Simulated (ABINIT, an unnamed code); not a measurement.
Two runs on TlCl (Pm-3m).

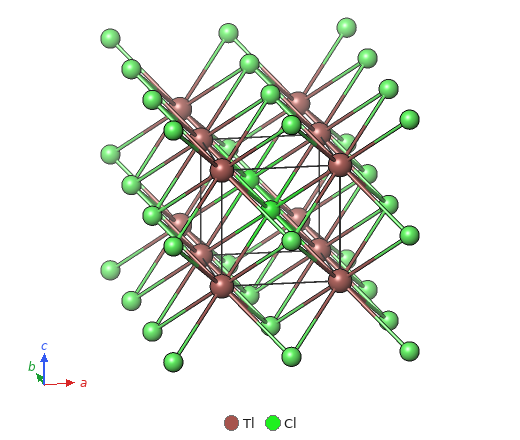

The structure (thallium brown, chlorine green). 1×2×1 cells are drawn. Some periodic images of atoms are drawn too.

The database entry behind the starting cell differs from later determinations by our own check (0.1 to 0.3 % short, probably kX units), so it need not match the best structure at ambient conditions.

```
Tl Cl
1.0
     3.83400    0.00000    0.00000
     0.00000    3.83400    0.00000
     0.00000    0.00000    3.83400
Tl Cl
1 1
Direct
  0.00000 0.00000 0.00000
  0.50000 0.50000 0.50000
```

The cell and positions come from the Crystallography Open Database and are kept as given unless a step says otherwise. Spin-orbit coupling is left out unless a run names it.

The first (ABINIT, G0W0 on PBE, norm-conserving files, 4×4×4 mesh, 82 bands, screening to 141.5 eV, Godby-Needs plasmon pole) moved the gap on the mesh from 2.08 eV to 3.22 eV.

Question: What gap does the second give (ABINIT, G0W0 on PBE, norm-conserving files, 4×4×4 mesh, 82 bands, screening to 141.5 eV, von der Linden-Horsch plasmon pole)?

3.24 eV, that is +0.02 eV from the first. These two treatments agree here; that need not hold for other pole counts or grids.

In the G0W0 run levels were corrected at 2 k points alone, so a gap called «on the mesh» is the least over those, and an edge elsewhere would be missed.

The 4×4×4 mesh is coarse for this cell, which bears on the long-range parts of exchange and screening.

Wall times in the study that this comes from, which may hold more runs than are used here (ABINIT, PBE, TlCl, 2 atoms, cutoff 34 Ha), all on 4 MPI ranks of Arm Neoverse V1, shared host:

| run | k-mesh | bands | screening cutoff | frequencies | runs | wall time |
| --- | --- | --- | --- | --- | --- | --- |
| SCF | 6×6×6 | – | – | – | 1 | 14 s |
| states at fixed density | 4×4×4 | 190 | – | – | 1 | 1.7 min |
| screening | 4×4×4 | 82 | 5.2 Ha | plasmon pole | 1 | 30 s |
| G0W0 self-energy | 4×4×4 | 82 | 5.2 Ha | plasmon pole | 2 | 6 to 10 s each |

Each time is that of one step. Some steps read the files of earlier runs, which need not all be listed here.

[Paths, hosts, dates, memory and timing lines, banners, echoed tables and standing remarks are left out of the program output.]

[Logs are printed without paths, hosts, clocks, repeated set-up lines and the standing remarks that a program may print on its own settings, such as how far it seeks lower states.]

[Runs of the session that timed out or met a known fault of the program may be left out.]

[Hosts, paths, dates, database ids (printed as entryN), source tags and the programs' standing remarks are cut or masked in the printed files.]

[G0W0 gaps are taken among the corrected bands and points alone; a level outside them can change the order at an edge.]

[Where the unnamed code stands beside ABINIT at settings called matched, ABINIT's density can come from a denser mesh and the files from another edition; pairs whose starting gaps differed by over 0.03 eV were left out, so agreement reads better than it is.]
